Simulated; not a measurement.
**Sharvin conductance of ThSi2Rh2 (I4/mmm)**

Wanted: the ballistic conductance of ThSi2Rh2 (I4/mmm) along low-index directions, as a figure of merit for narrow wires.

Program: an electronic-structure code. Level of theory: plane-wave DFT, PBEsol, PAW files; ballistic transport by layer matching (Landauer), zero bias. Results are calculated unless marked as measured.

## 1. Set-up

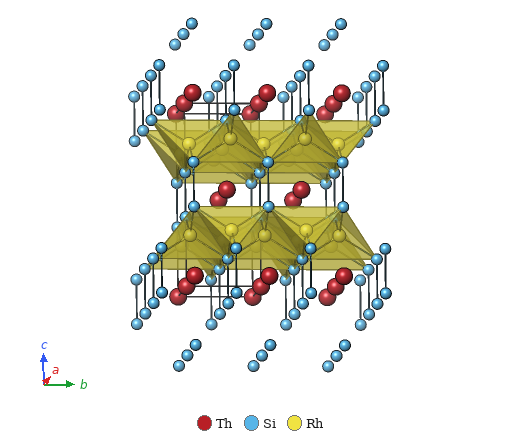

The cell as given, slightly off an axis (thorium red, silicon blue, rhodium yellow). 2×2×1 cells are drawn. This picture shows the conventional cell, with its axes. Some periodic images of atoms are drawn too.

## 2. Ground state

A single point of the primitive cell comes first: the pressure and the density of states show where the cell and the Fermi level stand.

Input file input.yaml:

```yaml
crystal:
  lattice:
    - [-2.0539381988, 2.0539381988, 5.0545059663]
    - [2.0539381988, -2.0539381988, 5.0545059663]
    - [2.0539381988, 2.0539381988, -5.0545059663]
  atoms:
    - { symbol: Th, position: [0.0, 0.0, 0.0] }
    - { symbol: Si, position: [0.62182168, 0.62182168, 0.0] }
    - { symbol: Si, position: [0.37817832, 0.37817832, 0.0] }
    - { symbol: Rh, position: [0.75, 0.25, 0.5] }
    - { symbol: Rh, position: [0.25, 0.75, 0.5] }
hamiltonian:
  xc: pbesol
scf:
  occupations: { method: fermi_dirac, width: 0.1 }
kpoints:
  mp_grid: { grid: [14, 14, 14] }
output:
  dos: { projected: false, e_range: [-8, 6], de: 0.05 }
  forces: true
  stress: true
```

Run with:

```
dft run input.yaml --threads 8 --pin off --max-ram 15360MiB --backend cpu --events-out ev --progress --plain --runs-dir out
```

Numbers of over 12 decimals in the logs are rounded to 6 here.

Log:

```text
basis.fft_grid_basis auto: the FFT boxes are laid along the combinations [[1, 0, 1], [0, 1, 1], [0, 0, 1]] of the cell's own vectors, 4.108, 4.108 and 5.830 Å long. The dense box has 30×30×40 points. Along the cell's own vectors, as sized, it would have 40×40×40, 1.78 times as many. Of the 16 symmetry operations that the crystal satisfies within crystal.symmetry.tolerance (time reversal apart; of a slab, those that k [...]
Engine: dft, aarch64-unknown-linux-gnu
Pseudopotentials: kind: paw
Pseudopotential: Th, paw, valence charge 12, recommended cutoff 420 eV (normal), Th.paw
Pseudopotential: Si, paw, valence charge 4, recommended cutoff 420 eV (normal), Si.paw
Pseudopotential: Rh, paw, valence charge 17, recommended cutoff 420 eV (normal), Rh.paw
Functional definition: PBEsol
  exchange = pbesol_x
  correlation = pbesol_c
Crystal: 5 atoms, lattice volume = 85.293 Å³
Basis set: ecut = 420 eV, 1677 PW (Γ), FFT grids on a1+a3, a2+a3, a3, exchange–correlation on 60×60×80 points (8 copies of the dense FFT grid, shifted against one another)
Bands: 33, of which v1, the nominal top of the filled ones, is band 27 counted from 1 (26 counted from 0)
Symmetry: 16 space group operations
Space group: I4/mmm (ITA 139), of the structure as read, at distance tolerance 4.4e-5 Å
k-points: 244 of 2744
Non-local potential: Th, projectors of the file, l = 0: 3, l = 1: 2, l = 2: 2, l = 3: 3
Non-local potential: Si, projectors of the file, l = 0: 2, l = 1: 2, l = 2: 2
Non-local potential: Rh, projectors of the file, l = 0: 3, l = 1: 2, l = 2: 2, l = 3: 1
PAW form: soft (Blöchl's): semilocal exchange-correlation on the pseudo side does not see the compensation charge
PAW frozen core: Th, regenerated for the run's functional, and the local potential with it (the file was generated under x = pbe(κ = 0.804, μ = 0.219515), c = pbe(β = 0.066725))
PAW frozen core: Si, regenerated for the run's functional, and the local potential with it (the file was generated under x = pbe(κ = 0.804, μ = 0.219515), c = pbe(β = 0.066725))
PAW frozen core: Rh, regenerated for the run's functional, and the local potential with it (the file was generated under x = pbe(κ = 0.804, μ = 0.219515), c = pbe(β = 0.066725))
PAW one-centre angular grid: Th, 590 points (default); XC on 64 Gauss nodes
PAW one-centre angular grid: Si, 110 points (default); XC on 64 Gauss nodes
PAW one-centre angular grid: Rh, 590 points (default); XC on 64 Gauss nodes
Initial density: superposition of atomic densities (neutral atoms: chi_scale 0, normalization atom), corrected by the library's trained network
Initial wavefunctions: pseudopotential atomic-orbital guess
Functional: x = pbesol(κ = 0.804, μ = 0.123457), c = pbesol(β = 0.046)
SCF iter   1: F=—  HF=-26982.318551 eV  |F-HF|=—  |Δ(HF+E_count)|=         —  Δρ=5.75e-3  dr2=3.37e-2  ethr=1.77e-3  ⟨swp⟩=5.7  Hψ=30490  notcnv=0
preconditioner: auto → Kerker (q_TF=auto, 2.528 Å⁻¹)  [metal: Δε(μ)=0.008 eV  Ē_g=7.711 eV  σ=0.100 eV  W_gap=0.02  n_scr=32 (ndim 8)  ℏωp=24.1 eV  f_vac=0.000  D(μ)=2.64/eV (n_scr^D=14)]
SCF iter   2: F=—  HF=-26982.314793 eV  |F-HF|=—  |Δ(HF+E_count)|=   3.76e-3  Δρ=2.44e-3  dr2=5.94e-3  ethr=6.23e-5  ⟨swp⟩=2.2  Hψ=13132  notcnv=0
SCF iter   3: F=—  HF=-26982.313528 eV  |F-HF|=—  |Δ(HF+E_count)|=   1.27e-3  Δρ=7.06e-4  dr2=5.22e-4  ethr=1.10e-5  ⟨swp⟩=2.0  Hψ=11708  notcnv=0
SCF iter   4: F=—  HF=-26982.313383 eV  |F-HF|=—  |Δ(HF+E_count)|=   1.44e-4  Δρ=2.04e-4  dr2=4.03e-5  ethr=9.67e-7  ⟨swp⟩=2.0  Hψ=11744  notcnv=0
SCF iter   5: F=—  HF=-26982.313374 eV  |F-HF|=—  |Δ(HF+E_count)|=   9.97e-6  Δρ=3.51e-5  dr2=2.06e-6  ethr=7.47e-8  ⟨swp⟩=2.4  Hψ=12036  notcnv=0
SCF iter   6: F=—  HF=-26982.313373 eV  |F-HF|=—  |Δ(HF+E_count)|=   4.57e-7  Δρ=8.33e-6  dr2=1.45e-7  ethr=3.82e-9  ⟨swp⟩=2.0  Hψ=11615  notcnv=0
SCF iter   7: F=-26982.313373 eV  HF=-26982.313373 eV  |F-HF|=2.15e-9  |Δ(HF+E_count)|=   2.96e-8  Δρ=1.87e-6  dr2=3.24e-9  ethr=1.85e-10  ⟨swp⟩=5.8  Hψ=31519  notcnv=0
SCF 1 converged in 7 iterations: F = -26982.313373 eV  dr2 = 3.24e-9
  greatest PAW one-centre occupation: 1.000 electrons in one spin orbital (limit 2), on the Rh atom at site 4 (counted from 0), in its partial waves of l = 0
SCF converged after 7 iterations
Free energy (F): -26982.313373 eV
Harris-Foulkes:  -26982.313373 eV  (|F-HF|=2.15e-9)
Internal energy: -26982.225419 eV  (E = F + TS)
E sigma→0 (E₀):  -26982.269396 eV
Entropy (-TS):   -0.087954 eV (-17.591 meV/atom)
Fermi energy:    16.560980 eV
--- Per-component energies (eV) ---
  E_band       = -277.926754
  E_kinetic    = 1462.256469
  E_local      = -5270.332897  (includes V_loc(G=0)·N_el)
  E_nonlocal   = 920.860931
  E_hartree    = 2020.044971
  E_xc         = -942.307694
  E_vxc        = -834.865110  (∫ρ·V_xc dr)
  E_paw        = -19919.066507  (= ΣΔE_a)
  E_vpaw       = -595.936526  (= ΣTr[D̂ρ^β])
  E_aug_tail   = 0.001653  (compensation charges beyond the density's cutoff)
  E_ewald      = -5254.435194
  E_core_change = 0.752849  (= ΣΔE_core)
  E_smearing   = -0.087954  (= −TS)
  E_closure    = 0.000000  (closes the sum)
  Σ components = -26982.313373   (vs F -26982.313373, Δ=0.00e0)
--- Forces (eV/Å), atoms counted from 1 ---
  atom   1  Th     0.00000000     0.00000000    -0.00000000
  atom   2  Si     0.00000000    -0.00000000     0.10789558
  atom   3  Si    -0.00000000     0.00000000    -0.10789558
  atom   4  Rh     0.00000000     0.00000000     0.00000000
  atom   5  Rh     0.00000000     0.00000000     0.00000000
  max |Σ_I F_I| component: 2.78e-17 eV/Å
--- Stress (GPa, compression-positive) ---
       -3.686971      -0.000000      -0.000000
       -0.000000      -3.686971      -0.000000
        0.000000      -0.000000      -3.132444
  P = ⅓ Tr σ = -3.5021 GPa (-35.021 kbar)
--- Band table (eV; the first three rows and the last of 244) ---
  k-point 0: bands = [... 23 lower, 15.1088, 15.2293, 15.2293, 15.3605, 16.4284, 17.2209, 17.2209, 18.7853, ... 2 higher]
  k-point 1: bands = [... 23 lower, 15.0173, 15.0400, 15.3509, 15.3660, 16.5799, 16.9177, 17.3476, 18.8067, ... 2 higher]
  k-point 2: bands = [... 23 lower, 14.6599, 14.8124, 15.4546, 15.6996, 16.4706, 16.8144, 17.6716, 18.8589, ... 2 higher]
  k-point 243: bands = [... 23 lower, 16.1090, 16.1090, 16.1846, 16.4282, 17.5595, 18.0960, 18.4364, 18.4364, ... 2 higher]
```

The job ended after 12 s (8 threads of Arm Neoverse N1, shared host; peak memory 0.9 GiB; 88 s of CPU time).

In the SCF lines HF is the Harris–Foulkes energy and dr2 the Hartree energy of the density residual, in eV; the loop may stop once dr2 is under the threshold and the program's other checks hold. Hψ counts applications of the Hamiltonian.

Numbers from this step:

```yaml
free_energy: -26982.3134 eV
energy_at_zero_smearing: -26982.2694 eV
fermi_energy: 16.56 eV
pressure: -3.502 GPa
```

The density of states has structure finer than the step of the table below, so its rows give means over 0.5 eV, whole bins alone (the curve runs from -8 to 1.6 eV). Peaks (eV: height): -4.90: 5.49, -4.35: 6.44, -3.80: 9.31, -3.20: 7.50, -2.35: 6.63, -1.95: 7.38, 0.55: 8.97.

Cut short of the highest computed levels, where the bands run out. Density of states against energy, zero at the Fermi level; means over each step:

| energy (eV) | density of states (states/eV a cell) |
| --- | --- |
| -7.5 | 1.06 |
| -7.0 | 0 |
| -6.5 | 0.0226 |
| -6.0 | 0.671 |
| -5.5 | 3.12 |
| -5.0 | 3.77 |
| -4.5 | 4.23 |
| -4.0 | 6.53 |
| -3.5 | 6.40 |
| -3.0 | 6.07 |
| -2.5 | 6.17 |
| -2.0 | 5.32 |
| -1.5 | 3.16 |
| -1.0 | 2.59 |
| -0.5 | 2.67 |
| 0.0 | 2.59 |
| 0.5 | 3.81 |
| 1.0 | 2.08 |

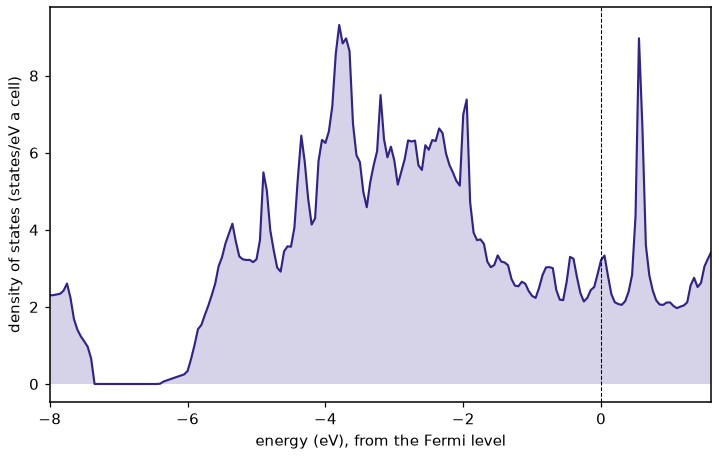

Density of states, plotted against energy.

The pressure of -3.5 GPa shows that this functional would shrink the cell, by an amount that the stiffness sets; the lattice is kept as given.

## 3. Current along the normal of (001)

System of this step: ThSi2Rh2. It takes space group I4/mmm (No. 139, tetragonal). Conventional cell: a = 4.108 Å, b = 4.108 Å, c = 10.109 Å, α = 90.00°, β = 90.00°, γ = 90.00°. Th has 10 Si at 3.15 to 3.82 Å and 8 Rh at 3.26 Å nearest. Nearest to Si lie 4 Rh at 2.43 Å and 1 Si at 2.46 Å and 5 Th at 3.15 to 3.82 Å. Rh has 4 Si at 2.43 Å and 4 Rh at 2.90 Å and 4 Th at 3.26 Å nearest. built on the (0 0 1) plane. Farther neighbours are not listed.

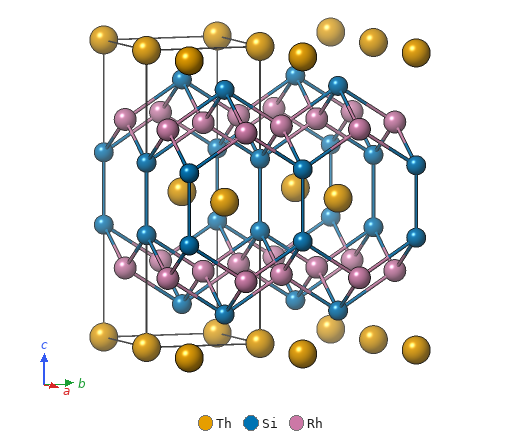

The cell of this step (thorium orange, silicon blue, rhodium pink). 2×2×1 cells are drawn. Some periodic images of atoms are drawn too.

Input file input.yaml:

```yaml
crystal:
  lattice:
    - [4.1078763976, 0.0, 0.0]
    - [0.0, 4.1078763976, 0.0]
    - [0.0, 0.0, 10.1090119326]
  atoms:
    - { symbol: Th, position: [0.0, 0.0, 0.0] }
    - { symbol: Si, position: [0.5, 0.5, 0.12182168] }
    - { symbol: Rh, position: [0.5, 0.0, 0.25] }
    - { symbol: Rh, position: [0.0, 0.5, 0.25] }
    - { symbol: Si, position: [0.0, 0.0, 0.37817832] }
    - { symbol: Th, position: [0.5, 0.5, 0.5] }
    - { symbol: Si, position: [0.0, 0.0, 0.62182168] }
    - { symbol: Rh, position: [0.5, 0.0, 0.75] }
    - { symbol: Rh, position: [0.0, 0.5, 0.75] }
    - { symbol: Si, position: [0.5, 0.5, 0.87817832] }
hamiltonian:
  xc: pbesol
scf:
  occupations: { method: fermi_dirac, width: 0.1 }
kpoints:
  mp_grid: { grid: [10, 10, 4] }
output:
  transmission:
    leads: [[0, 0]]
    kmesh: [18, 18]
    e_range: [-0.27, 0.27]
    de: 0.036
```

Log:

```text
[...]
Crystal: 10 atoms, lattice volume = 170.586 Å³
Basis set: ecut = 420 eV, 3313 PW (Γ)
Bands: 65, of which v1, the nominal top of the filled ones, is band 54 counted from 1 (53 counted from 0)
Symmetry: 32 space group operations
[...]
k-points: 63 of 400
[...]
SCF iter   1: F=—  HF=-53964.640423 eV  |F-HF|=—  |Δ(HF+E_count)|=         —  Δρ=5.72e-3  dr2=6.60e-2  ethr=1.77e-3  ⟨swp⟩=5.8  Hψ=15224  notcnv=0
[...]
SCF iter   7: F=-53964.627519 eV  HF=-53964.627519 eV  |F-HF|=2.88e-8  |Δ(HF+E_count)|=   9.01e-8  Δρ=4.54e-6  dr2=3.53e-8  ethr=9.26e-11  ⟨swp⟩=6.1  Hψ=12093  notcnv=0
SCF 1 converged in 7 iterations: F = -53964.627519 eV  dr2 = 3.53e-8
[...]
transmission: 114 of 1045 steps passed
transmission: 209 of 1045 steps passed
[...]
transmission: 1045 of 1045 steps passed
SCF converged after 7 iterations
Free energy (F): -53964.627519 eV
[...]
Internal energy: -53964.452744 eV  (E = F + TS)
E sigma→0 (E₀):  -53964.540132 eV
Entropy (-TS):   -0.174775 eV (-17.478 meV/atom)
Fermi energy:    16.557842 eV
[...]
--- Band table (eV; the first three rows and the last of 63) ---
  k-point 0: bands = [... 50 lower, 16.1085, 16.1085, 16.1843, 16.4264, 16.4266, 17.2212, 17.2212, 17.5597, ... 7 higher]
  k-point 1: bands = [... 50 lower, 15.8584, 15.9720, 15.9720, 16.4264, 16.4265, 17.1032, 17.3899, 17.3899, ... 7 higher]
  k-point 2: bands = [... 50 lower, 15.6562, 15.6562, 16.3584, 16.3584, 16.4265, 16.4265, 17.8029, 17.8029, ... 7 higher]
  k-point 62: bands = [... 50 lower, 15.2922, 15.2922, 15.2922, 15.2922, 17.1150, 17.1150, 17.1150, 17.1150, ... 7 higher]
--- Transmission ---
  basis      : 145 plane waves across, 19 finite elements along
  points     : 55, standing for a mesh of 18 x 18
  filling    : by the input's occupations and mesh, since the crystals that have channels conduct as metals do. If one of these is a semiconductor, that mesh has misplaced its level
  energies   : 16 from -0.270000 to 0.270000 eV about the Fermi level, 0.036000 eV apart; the leads are filled to 0.000000 eV, and channels, transmission and decay are at 0.018000 eV
  crystal 0  : Si4Rh4Th2, at the sites [0, 0], period 10.1090 Å: whole cells are its period
    offset         : up to 0.0000 Å between an atom of the period and one for which it stands
    filled         : 4.2 meV under the level at which it is neutral
    channels       : 1.361111e0 a spin
    conductance    : 6.2430e14 S/m² at 300 K; may be off by some 0.0 % by where its bands' edges are placed, 7.9 % from the k-mesh, 0.1 % from the distance to neutral
    slowest decay  : 0.0114 /Å at (0.4444, 0.1667)
```

Run time: 6.4 min. Hardware: 8 threads; peak memory 1.3 GiB.

Numbers from this step:

```yaml
free_energy: -53964.6275 eV
energy_at_zero_smearing: -53964.5401 eV
cell_area: 16.87 Å²
ballistic_conductance_of_the_lead: 6.24e14 S/m²
estimated_errors_of_the_lead_s_conductance: 0, 7.9, 0.1 % (band edges, k-mesh, distance from neutral)
lead_conductance_per_cell: 1.360 G₀
```

Per spin. Open channels, zone mean, lead against energy, zero at the Fermi level:

| energy (eV) | open channels, zone mean, lead |
| --- | --- |
| -0.270 | 1.19 |
| -0.234 | 1.10 |
| -0.198 | 1.14 |
| -0.162 | 1.23 |
| -0.126 | 1.27 |
| -0.090 | 1.27 |
| -0.054 | 1.35 |
| -0.018 | 1.35 |
| 0.018 | 1.36 |
| 0.054 | 1.47 |
| 0.090 | 1.39 |
| 0.126 | 1.31 |
| 0.162 | 1.35 |
| 0.198 | 1.37 |
| 0.234 | 1.31 |
| 0.270 | 1.30 |

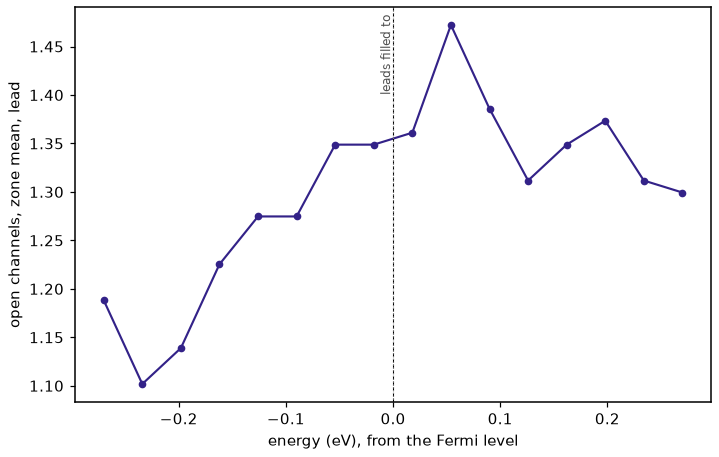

Open channels, zone mean, lead against energy.

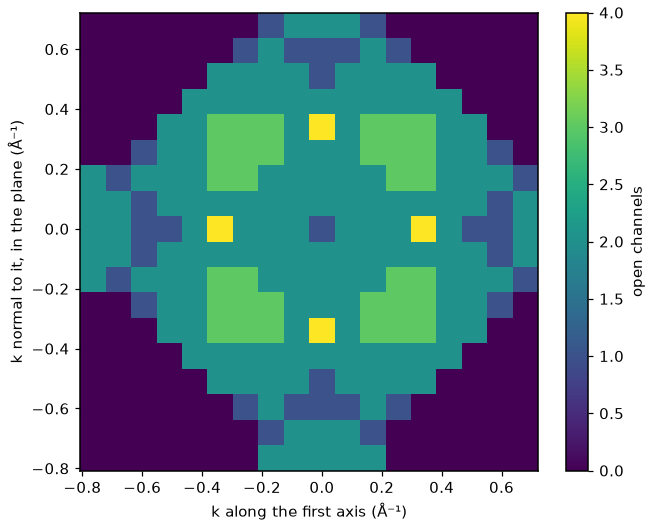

Open channels over k1 and k2. At -0.0180 eV from the Fermi level (the log's summary may quote the solved energy on the other side of it).

K parallel (0, 0); listed up to 1.5 Å⁻¹. Im kz of the slowest decaying states against energy, zero at the Fermi level:

| energy (eV) | decay 1 (Å⁻¹) | decay 2 (Å⁻¹) | decay 3 (Å⁻¹) | decay 4 (Å⁻¹) |
| --- | --- | --- | --- | --- |
| -0.270 | 0.0779 | 0.166 | 0.309 | 0.342 |
| -0.234 | 0.0895 | 0.180 | 0.305 | 0.343 |
| -0.198 | 0.0993 | 0.193 | 0.300 | 0.343 |
| -0.162 | 0.108 | 0.205 | 0.296 | 0.344 |
| -0.126 | 0.116 | 0.216 | 0.291 | 0.344 |
| -0.090 | 0.123 | 0.226 | 0.286 | 0.345 |
| -0.054 | 0.129 | 0.235 | 0.280 | 0.345 |
| -0.018 | 0.135 | 0.244 | 0.275 | 0.345 |
| 0.018 | 0.140 | 0.252 | 0.269 | 0.346 |
| 0.054 | 0.145 | 0.260 | 0.263 | 0.346 |
| 0.090 | 0.149 | 0.256 | 0.267 | 0.346 |
| 0.126 | 0.153 | 0.249 | 0.274 | 0.347 |
| 0.162 | 0.157 | 0.242 | 0.281 | 0.347 |
| 0.198 | 0.161 | 0.234 | 0.287 | 0.347 |
| 0.234 | 0.164 | 0.226 | 0.293 | 0.347 |
| 0.270 | 0.167 | 0.218 | 0.299 | 0.347 |

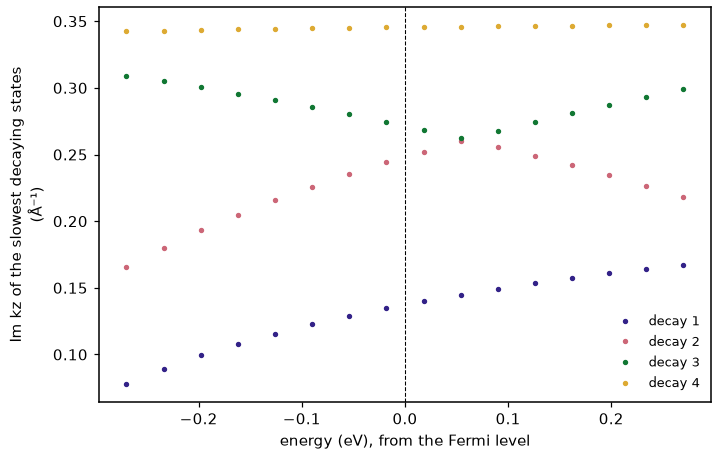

Im kz of the slowest decaying states, plotted against energy.

The program's largest error estimate for it is 7.9 %, from the k-mesh.

By hand: G/A = G0 N/A = 7.748×10⁻⁵ S × 1.360 / 16.87×10⁻²⁰ m² = 0.624×10¹⁵ S/m², with N the thermal mean of the channels per spin.

[end of part 1 of 2]

[Logs are printed without paths, hosts, clocks, repeated set-up lines and the standing remarks that a program may print on its own settings, such as how far it seeks lower states.]

[Hosts, paths, dates, database ids (printed as entryN), source tags and the programs' standing remarks are cut or masked in the printed files.]
